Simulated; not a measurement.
## Mn$_{3}$Al: single-point calculation

System: Mn$_{3}$Al (4 atoms in the cell).
Method: DFT PBEsol, scalar-relativistic, plane waves, PAW, spin-polarised.

The structure derives from a Materials Project entry. It belongs to a series of runs on one base structure; here: smearing: fermi_dirac 0.02 eV. Figures and captions count atoms from 1; the log counts them from 0 in places.

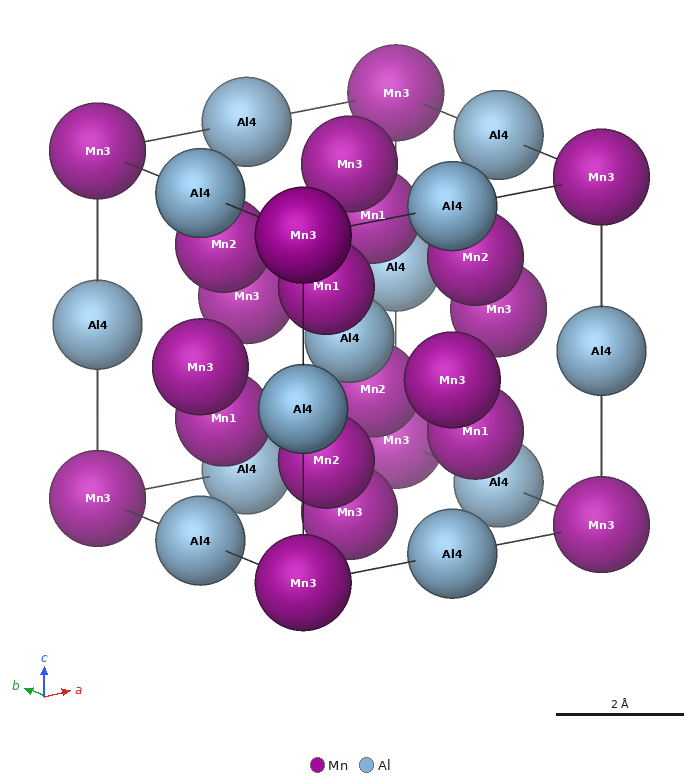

*The input geometry (spheres-only view of the cell 4 times as large as that of the calculation, set on its symmetry axes, seen at an oblique angle; atoms are numbered from 1 in the order of the input). An atom can appear more than once, as a periodic image.*

## Results in brief

```json
{"quantity": "outcome", "value": "converged"}
{"quantity": "space group (tolerance 0.01 Å)", "value": "Fm-3m (225)"}
{"quantity": "electrons treated", "value": "48"}
{"quantity": "free energy", "value": "−12131.2306 eV"}
{"quantity": "Fermi energy", "value": "16.609 eV"}
{"quantity": "gap on the k-point mesh", "value": "none (metallic)"}
{"quantity": "net moment of the cell", "value": "0.00 μB"}
{"quantity": "integrated absolute moment", "value": "4.91 μB"}
{"quantity": "pressure", "value": "−2.80 GPa"}
{"quantity": "largest force (length of the vector)", "value": "under 0.001 eV/Å"}
{"quantity": "hardware", "value": "1 thread of AMD EPYC (Zen 3), 189 GiB of memory available, shared host"}
{"quantity": "wall time", "value": "50 s"}
{"quantity": "peak memory", "value": "0.52 GiB"}
```

## Input file
```yaml
crystal:
  lattice:
    - [0.0, 2.858028, 2.858028]
    - [2.858028, 0.0, 2.858028]
    - [2.858028, 2.858028, 0.0]
  atoms:
    - { symbol: Mn, position: [0.75, 0.75, 0.75], spin: -1.26 }
    - { symbol: Mn, position: [0.25, 0.25, 0.25], spin: -1.26 }
    - { symbol: Mn, position: [0.0, 0.0, 0.0], spin: 2.54 }
    - { symbol: Al, position: [0.5, 0.5, 0.5] }
basis:
  ecutwfc: 420
kpoints:
  mp_grid: { grid: [12, 12, 12] }
hamiltonian:
  xc: pbesol
scf:
  occupations: { method: fermi_dirac, width: 0.02 }
output:
  forces: true
  stress: true
  eigenvalues: true
  populations: true
magnetization:
  spin_polarized: true
```

Command:
```bash
dft run input.yaml --threads 1 --pin off --max-ram 2560MiB --backend cpu --events-out ev --progress --plain --runs-dir out
```

## What the program printed
```
Engine: dft, x86_64-unknown-linux-gnu
Pseudopotentials: kind: paw
Pseudopotential: Mn, paw, valence charge 15, recommended cutoff 420 eV (normal), Mn.paw
Pseudopotential: Al, paw, valence charge 3, recommended cutoff 420 eV (normal), Al.paw
Functional definition: PBEsol
  exchange = pbesol_x
  correlation = pbesol_c
Crystal: 4 atoms, lattice volume = 46.691 Å³
Basis set: ecut = 420 eV, 941 PW (Γ), exchange–correlation on 60×60×60 points (8 copies of the dense FFT grid, shifted against one another)
Bands: 32, of which v1, the nominal top of the filled ones, is band 24 counted from 1 (23 counted from 0)
Symmetry: 48 space group operations
Space group: Fm-3m (ITA 225), of the structure as read, at distance tolerance 3.6e-5 Å
Magnetic group: BNS 225.116 (UNI 1618), of the structure as read, at distance tolerance 3.6e-5 Å
k-points: 72 of 1728
Non-local potential: Mn, projectors of the file, l = 0: 3, l = 1: 2, l = 2: 3, l = 3: 1
Non-local potential: Al, projectors of the file, l = 0: 2, l = 1: 2, l = 2: 1
PAW form: soft (Blöchl's): semilocal exchange-correlation on the pseudo side does not see the compensation charge
PAW frozen core: Mn, regenerated for the run's functional, and the local potential with it (the file was generated under x = pbe(κ = 0.804, μ = 0.2195149727645171), c = pbe(β = 0.06672455060314922))
PAW frozen core: Al, regenerated for the run's functional, and the local potential with it (the file was generated under x = pbe(κ = 0.804, μ = 0.2195149727645171), c = pbe(β = 0.06672455060314922))
PAW one-centre angular grid: Mn, 590 points (default); XC on 64 Gauss nodes
PAW one-centre angular grid: Al, 110 points (default); XC on 64 Gauss nodes
Initial density: superposition of atomic densities (chi_scale 0.1, normalization cell)
Starting moments: Σ|m| = 5.06 μB on 3 of 4 sites
Initial wavefunctions: pseudopotential atomic-orbital guess
Functional: x = pbesol(κ = 0.804, μ = 0.12345679012345678), c = pbesol(β = 0.046)
SCF iter   1: F=—  HF=-12132.736566 eV  |F-HF|=—  |Δ(HF+E_count)|=         —  Δρ=1.08e-1 (↑1.08e-1 ↓1.01e-1)  dr2=6.60e0  dr2_m=2.57e0  M=-0.056 μB ∫|m|=2.533 μB  β_m=0.30  ethr=3.10e-3  ⟨swp⟩=5.0  Hψ=15937  notcnv=0
Mixer restart at iter 1: flushing history
preconditioner: auto → Kerker (q_TF=auto, 2.741 Å⁻¹)  [metal: Δε(μ)=0.003 eV  Ē_g=5.410 eV  σ=0.020 eV  W_gap=0.04  n_scr=14 (ndim 8)  ℏωp=26.6 eV  f_vac=0.000  D(μ)=5.56/eV (n_scr^D=64)]
spin=Collinear: Kerker preconditioning applied to the charge; magnetization (m = ρ↑ − ρ↓) channel mixes plain (no charge-response kernel on spin).
SCF iter   2: F=—  HF=-12129.274852 eV  |F-HF|=—  |Δ(HF+E_count)|=    3.46e0  Δρ=2.95e-2 (↑2.08e-2 ↓2.95e-2)  dr2=6.94e-1  dr2_m=6.37e-2  M=-0.036 μB ∫|m|=4.007 μB  β_m=0.33  ethr=3.10e-3  ⟨swp⟩=3.8  Hψ=10274  notcnv=0  defer=222
SCF iter   3: F=—  HF=-12129.840213 eV  |F-HF|=—  |Δ(HF+E_count)|=   5.65e-1  Δρ=2.17e-2 (↑1.71e-2 ↓2.17e-2)  dr2=1.88e-1  dr2_m=1.13e-1  M=-0.001 μB ∫|m|=4.462 μB  β_m=0.67  ethr=1.45e-3  ⟨swp⟩=2.3  Hψ=6452  notcnv=0  defer=222
SCF iter   4: F=—  HF=-12131.045909 eV  |F-HF|=—  |Δ(HF+E_count)|=    1.21e0  Δρ=2.29e-2 (↑2.29e-2 ↓1.57e-2)  dr2=1.53e-1  dr2_m=1.32e-1  M=0.002 μB ∫|m|=4.756 μB  β_m=0.70  ethr=3.91e-4  ⟨swp⟩=2.9  Hψ=8458  notcnv=0  defer=228
SCF iter   5: F=—  HF=-12131.237677 eV  |F-HF|=—  |Δ(HF+E_count)|=   1.92e-1  Δρ=1.28e-2 (↑6.68e-3 ↓1.28e-2)  dr2=7.90e-2  dr2_m=2.81e-2  M=0.001 μB ∫|m|=4.772 μB  β_m=0.65  ethr=3.19e-4  ⟨swp⟩=2.8  Hψ=8080  notcnv=0  defer=228
SCF iter   6: F=—  HF=-12131.223445 eV  |F-HF|=—  |Δ(HF+E_count)|=   1.42e-2  Δρ=6.20e-3 (↑6.20e-3 ↓3.06e-3)  dr2=6.45e-3  dr2_m=8.00e-3  M=0.002 μB ∫|m|=4.849 μB  β_m=0.83  ethr=1.65e-4  ⟨swp⟩=2.7  Hψ=7873  notcnv=0  defer=228
SCF iter   7: F=—  HF=-12131.229726 eV  |F-HF|=—  |Δ(HF+E_count)|=   6.28e-3  Δρ=2.69e-3 (↑2.69e-3 ↓1.40e-3)  dr2=8.44e-4  dr2_m=1.71e-3  M=0.001 μB ∫|m|=4.884 μB  β_m=0.91  ethr=1.34e-5  ⟨swp⟩=2.2  Hψ=7370  notcnv=0  defer=224
SCF iter   8: F=—  HF=-12131.230725 eV  |F-HF|=—  |Δ(HF+E_count)|=   9.99e-4  Δρ=1.23e-3 (↑1.12e-3 ↓1.23e-3)  dr2=2.16e-4  dr2_m=5.00e-4  M=0.001 μB ∫|m|=4.906 μB  β_m=0.96  ethr=1.76e-6  ⟨swp⟩=2.1  Hψ=7736  notcnv=0  defer=224
SCF iter   9: F=—  HF=-12131.230589 eV  |F-HF|=—  |Δ(HF+E_count)|=   1.36e-4  Δρ=3.52e-4 (↑3.52e-4 ↓3.32e-4)  dr2=5.45e-6  dr2_m=4.80e-5  M=0.001 μB ∫|m|=4.910 μB  β_m=0.98  ethr=4.50e-7  ⟨swp⟩=2.1  Hψ=6837  notcnv=0  defer=224
SCF iter  10: F=—  HF=-12131.230582 eV  |F-HF|=—  |Δ(HF+E_count)|=   6.78e-6  Δρ=1.44e-4 (↑1.44e-4 ↓8.60e-5)  dr2=1.61e-5  dr2_m=1.42e-6  M=0.001 μB ∫|m|=4.914 μB  β_m=0.95  ethr=1.13e-8  ⟨swp⟩=2.0  Hψ=6351  notcnv=0  defer=224
SCF iter  11: F=—  HF=-12131.230581 eV  |F-HF|=—  |Δ(HF+E_count)|=   6.70e-7  Δρ=1.74e-5 (↑8.63e-6 ↓1.74e-5)  dr2=2.89e-7  dr2_m=1.64e-8  M=0.001 μB ∫|m|=4.912 μB  β_m=0.94  ethr=1.13e-8  ⟨swp⟩=2.1  Hψ=7318  notcnv=0  defer=224
SCF iter  12: F=—  HF=-12131.230581 eV  |F-HF|=—  |Δ(HF+E_count)|=   1.59e-8  Δρ=9.76e-6 (↑6.31e-6 ↓9.76e-6)  dr2=6.82e-8  dr2_m=8.87e-9  M=0.001 μB ∫|m|=4.912 μB  β_m=0.92  ethr=6.03e-10  ⟨swp⟩=2.6  Hψ=7415  notcnv=0  defer=224
SCF iter  13: F=—  HF=-12131.230581 eV  |F-HF|=—  |Δ(HF+E_count)|=   1.33e-8  Δρ=5.28e-6 (↑5.28e-6 ↓2.33e-6)  dr2=2.49e-8  dr2_m=1.02e-9  M=0.001 μB ∫|m|=4.912 μB  β_m=0.96  ethr=1.42e-10  ⟨swp⟩=2.0  Hψ=6108  notcnv=0  defer=224
SCF iter  14: F=-12131.230581 eV  HF=-12131.230581 eV  |F-HF|=2.77e-9  |Δ(HF+E_count)|=   1.84e-9  Δρ=1.31e-6 (↑1.31e-6 ↓9.60e-7)  dr2=2.63e-9  dr2_m=1.91e-11  M=0.001 μB ∫|m|=4.912 μB  ethr=5.18e-11  ⟨swp⟩=7.1  Hψ=15921  notcnv=0
SCF 1 converged in 14 iterations: F = -12131.230581 eV  dr2 = 2.63e-9
  greatest PAW one-centre occupation: 1.000 electrons in one spin orbital (limit 2), on the Mn atom at site 2 (counted from 0), in its partial waves of l = 1
```

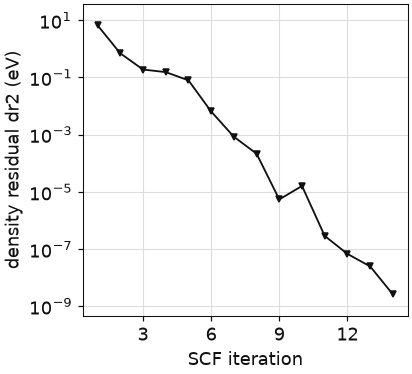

*Convergence of the self-consistent field: density residual dr2 against the SCF iteration.*

The residual comes down, with one marked jump up, by a factor of about 3, at step 10.

```
SCF converged after 14 iterations
Magnetization: 0.0009 μB (24.0005 up, 23.9995 down)
Absolute magnetization: 4.9119 μB (∫|ρ↑−ρ↓|, with the PAW one-centre terms)
Spin contamination: 1.9049 ħ² per cell (⟨S²⟩ above its minimum at these occupations)
Per-site moments (μB) at R_I (Å): [(-1.138494192143276, 1.020989001749983), (-1.1384941921432765, 1.0209890017499832), (2.302095510317316, 1.0209890017499832), (0.0001524228426989608, 1.020989001749983)]
Free energy (F): -12131.230581 eV
Harris-Foulkes:  -12131.230581 eV  (|F-HF|=2.77e-9)
Internal energy: -12131.222458 eV  (E = F + TS)
E sigma→0 (E₀):  -12131.226519 eV
Entropy (-TS):   -0.008124 eV (-2.031 meV/atom)
Fermi energy:    16.609471 eV
--- Per-component energies (eV) ---
  E_band       = -598.125736
  E_kinetic    = 948.985288
  E_local      = -5852.983027  (includes V_loc(G=0)·N_el)
  E_nonlocal   = 731.945411
  E_hartree    = 2467.351927
  E_xc         = -384.225768
  E_vxc        = -472.582182  (∫ρ·V_xc dr)
  E_paw        = -4260.611826  (= ΣΔE_a)
  E_vpaw       = -888.195889  (= ΣTr[D̂ρ^β])
  E_aug_tail   = -0.000031  (compensation charges beyond the density's cutoff)
  E_ewald      = -5782.212520
  E_core_change = 0.528090  (= ΣΔE_core)
  E_smearing   = -0.008124  (= −TS)
  E_closure    = 0.000000  (closes the sum)
  Σ components = -12131.230581   (vs F -12131.230581, Δ=0.00e0)
--- Forces (eV/Å), atoms counted from 1 ---
  atom   1  Mn    -0.00000000    -0.00000000     0.00000000
  atom   2  Mn     0.00000000    -0.00000000    -0.00000000
  atom   3  Mn    -0.00000000    -0.00000000    -0.00000000
  atom   4  Al    -0.00000000     0.00000000     0.00000000
  max |Σ_I F_I| component: 3.18e-18 eV/Å
--- Stress (GPa, compression-positive) ---
       -2.799870       0.000000       0.000000
       -0.000000      -2.799870       0.000000
        0.000000       0.000000      -2.799870
  P = ⅓ Tr σ = -2.7999 GPa (-27.999 kbar)
--- Band table (eV; the first three rows and the last of 144) ---
  k-point 0 ↑: bands = ["-63.6829", "-61.4874", "-61.4623", "-32.5518", "-32.5518", "-32.5518", "-30.4337", "-30.4337", "-30.4337", "-30.3368", "-30.3368", "-30.3368", "7.0539", "12.8462", "12.8462", "13.8329", "13.8329", "13.8329", "13.9989", "13.9989", "13.9989", "16.5918", "16.5918", "17.6187", "17.6187", "17.6187", "18.0236", "18.0236", "22.8912", "22.8912", "22.8912", "23.4104"]
  k-point 1 ↑: bands = ["-63.6828", "-61.4870", "-61.4628", "-32.5521", "-32.5521", "-32.5519", "-30.4319", "-30.4319", "-30.4310", "-30.3398", "-30.3383", "-30.3383", "7.1570", "12.8353", "12.8353", "13.7400", "13.9048", "13.9048", "13.9846", "14.0103", "14.0103", "16.5814", "16.5814", "17.5122", "17.5348", "17.5348", "18.0152", "18.0152", "21.9950", "22.7282", "22.7282", "23.2813"]
  k-point 2 ↑: bands = ["-63.6825", "-61.4860", "-61.4642", "-32.5530", "-32.5530", "-32.5520", "-30.4268", "-30.4268", "-30.4237", "-30.3482", "-30.3426", "-30.3426", "7.4616", "12.8216", "12.8216", "13.4971", "13.8923", "13.9523", "13.9523", "14.1850", "14.1850", "16.5511", "16.5511", "17.2700", "17.3301", "17.3301", "17.9588", "17.9588", "20.6789", "22.4948", "22.4948", "23.2030"]
  k-point 71 ↓: bands = ["-62.6949", "-62.6949", "-61.1326", "-31.6707", "-31.6418", "-31.6016", "-31.6016", "-31.5327", "-31.5325", "-30.0321", "-30.0321", "-30.0172", "10.5531", "12.0716", "12.0716", "12.9286", "14.2591", "14.5875", "14.5875", "14.7741", "15.0182", "15.0182", "15.7161", "15.7403", "17.4938", "17.4938", "17.8314", "17.8634", "17.8634", "17.9945", "18.1822", "24.7397"]
--- Löwdin populations: 4 sites ---
  site symbol       q [e]    m [muB]
     0     Mn     14.6611    -1.2505
     1     Mn     14.6611    -1.2505
     2     Mn     14.4593     2.4825
     3     Al      3.7300     0.0194
  spilling = 0.010176 (of n_electrons = 48.000000)
```

## File populations.tsv
```
# site	symbol	l	j	q_up	q_dn
# orbitals = lowdin
# n_electrons = 48.000000
# spilling = 0.010176
0	Mn	0_3S	-	0.997648	0.997576
0	Mn	0_4S	-	0.270053	0.292389
0	Mn	1_3P	-	2.995257	2.995282
0	Mn	2_3D	-	2.442362	3.670558
1	Mn	0_3S	-	0.997648	0.997576
1	Mn	0_4S	-	0.270053	0.292389
1	Mn	1_3P	-	2.995257	2.995282
1	Mn	2_3D	-	2.442362	3.670558
2	Mn	0_3S	-	0.998360	0.998523
2	Mn	0_4S	-	0.366356	0.312070
2	Mn	1_3P	-	2.997052	2.997265
2	Mn	2_3D	-	4.109114	1.680521
3	Al	0_3S	-	0.558161	0.538567
3	Al	1_3P	-	1.316565	1.316730
```

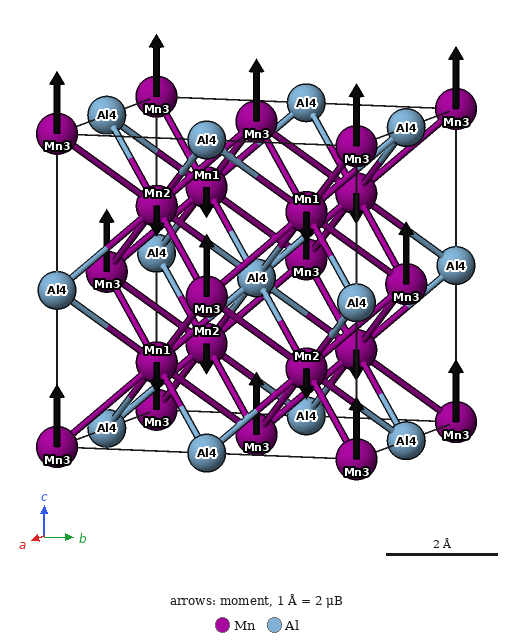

*Magnetic moments of the sites as black arrows (ball-and-stick view of the cell 4 times as large as that of the calculation, set on its symmetry axes, seen slightly off an axis; atoms are numbered from 1 in the order of the input); small moments hardly show. The run is collinear, so the axis drawn is arbitrary.*

Site moments: Mn3 (2.30 μB); Mn1, Mn2 (−1.14 μB). They are counted near the atoms and needn't add up to the moment of the cell.

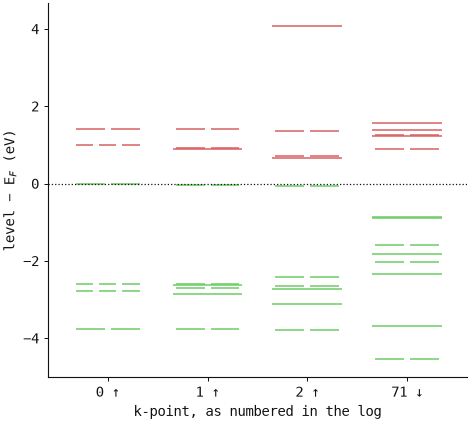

*Kohn–Sham levels near the Fermi level (dotted) at the few k-points that the log prints; levels within 0.02 eV of each other stand side by side.*

The system is metallic on the full mesh.
